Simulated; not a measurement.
# In₂CdO₄: crystal structure

In₂CdO₄ in the cubic space group Fd3̄m, with a = 9.316 Å. This is the relaxed structure, by PBE.

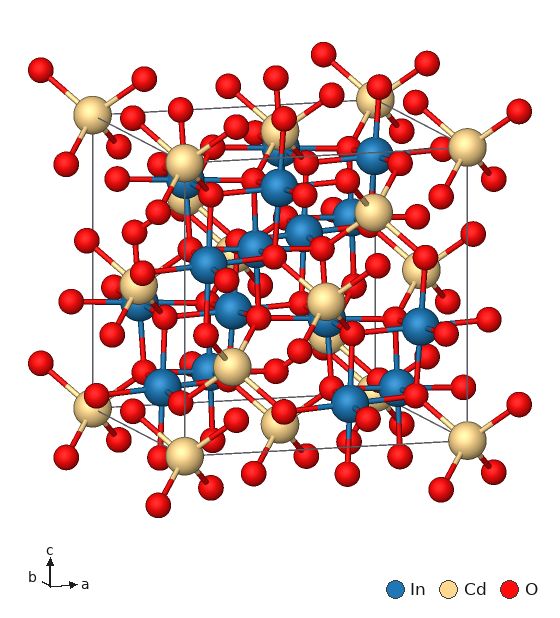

Thin lines mark the conventional cell. Atoms beyond the cell are drawn where they complete the neighbours of those inside.

## Questions

1. How many O atoms surround each In, and how are they arranged?
2. How many O atoms surround each Cd, and how are they arranged?
3. And seen from O: to which atoms is it bound?

## Answers

1. Six O, at the corners of a distorted octahedron, 2.21 Å away.
2. Four O, at the corners of a regular tetrahedron, 2.23 Å away.
3. To one Cd and three In.

Cost of the run (cell relaxation, PBE, CdIn2O4, 14 atoms, k-mesh 5×5×5, cutoff 420 eV): 20 s of wall time on 1 thread of AMD EPYC 9R45 (Zen 5), shared host.
